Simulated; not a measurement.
**Run report: C2HCl2Ga, single-point calculation**

- system: C2HCl2Ga (GaCl2(CCH))
- method: RKS revPBE-D4/def2-TZVP

The geometry comes from this level: r2SCAN-D4/def2-SVP.

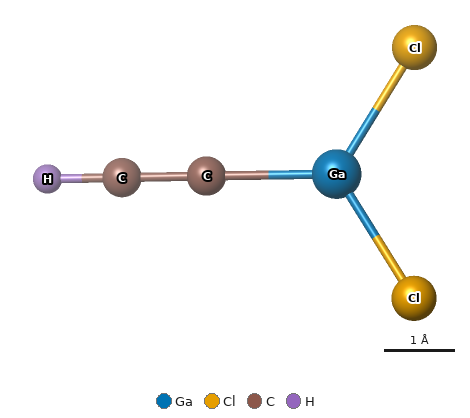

**Figure 1.** The input geometry (ball-and-stick view, seen at a tilt). Sticks mark near contacts. Bond lengths as drawn: Cl–Ga 2.13 Å, C–C 1.22 Å, C–Ga 1.88 Å and C–H 1.08 Å.

Key numbers

```csv
quantity,value
outcome,converged
total energy,−79507.8169 eV
mean-field energy,−79507.3811 eV
dispersion energy,−0.4359 eV
SCF solution under orbital rotations,stable
HOMO,−7.48 eV
LUMO,−2.68 eV
hardware,"4 threads of Arm Neoverse V2, 23 GiB of memory available, shared host"
wall time,1.3 s (CPU time 4.6 s)
peak memory,0.25 GiB
```

Input
```yaml
crystal:
  periodic: [false, false, false]
  atoms:
    - {symbol: Ga, position_ang: [0.575960, 0.999379, 0.003942]}
    - {symbol: Cl, position_ang: [2.703315, 1.062961, 0.041410]}
    - {symbol: Cl, position_ang: [-0.426612, 2.876732, -0.028890]}
    - {symbol: C, position_ang: [-0.366347, -0.629084, -0.000331]}
    - {symbol: C, position_ang: [-0.974397, -1.688495, -0.005967]}
    - {symbol: H, position_ang: [-1.511920, -2.621484, -0.010175]}
basis:
  gaussian: {orbitals: def2-TZVP, initial_orbitals: start.molden}
hamiltonian: {xc: {name: revPBE}, dispersion: d4}
scf: {omitted_lower_state_checks: [starts]}
output: {orbitals: {seedname: orbitals}}
```

Launched with:
```bash
dft run in.yaml --threads 4 --pin off --events-out ev --progress --plain --max-ram 3916MiB
```

What the program printed
```
Functional definition: revPBE
  name "revPBE"
  cite "Zhang & Yang, Phys. Rev. Lett. 80, 890 (1998) doi:10.1103/PhysRevLett.80.890"
  cite "Perdew, Burke & Ernzerhof, Phys. Rev. Lett. 77, 3865 (1996) doi:10.1103/PhysRevLett.77.3865"
  parameter kappa = 1.245
  parameter beta = 0.06672455060314922
  exchange = pbe_x(kappa = kappa, mu = beta*pi^2/3)
  correlation = pbe_c(beta = beta)
these checks for a lower state are left out or cut short: starts
1284 factors; their error is unknown
mean field evaluation 1: about -79507.2992 eV, gradient 1.3e1 eV
mean field evaluation 2: about -79507.3997 eV, gradient 1.5e-1 eV
mean field evaluation 4: about -79507.3810 eV, gradient 3.5e-4 eV
mean field -79507.38100451 eV, -2921.8423598773 hartree, gradient 1.0e-5 eV, S^2 0.000000; 0 other end points of the search recorded, 0 dependent functions left out
reference -79507.38105418 eV, -2921.8423617027 hartree; 39, 39 occupied and 151, 151 virtual orbitals, 1284 factors
Total energy: -79507.81693013 eV, -2921.8583798482 hartree
Checks for a lower state left out: starts
```

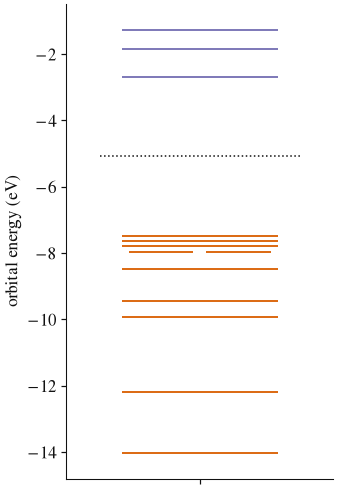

**Figure 2.** Orbital energies near the frontier; the dotted line parts filled from empty levels, and levels within 0.02 eV of each other stand side by side. Highest filled −7.48 eV, lowest empty −2.68 eV, 4.80 eV apart.
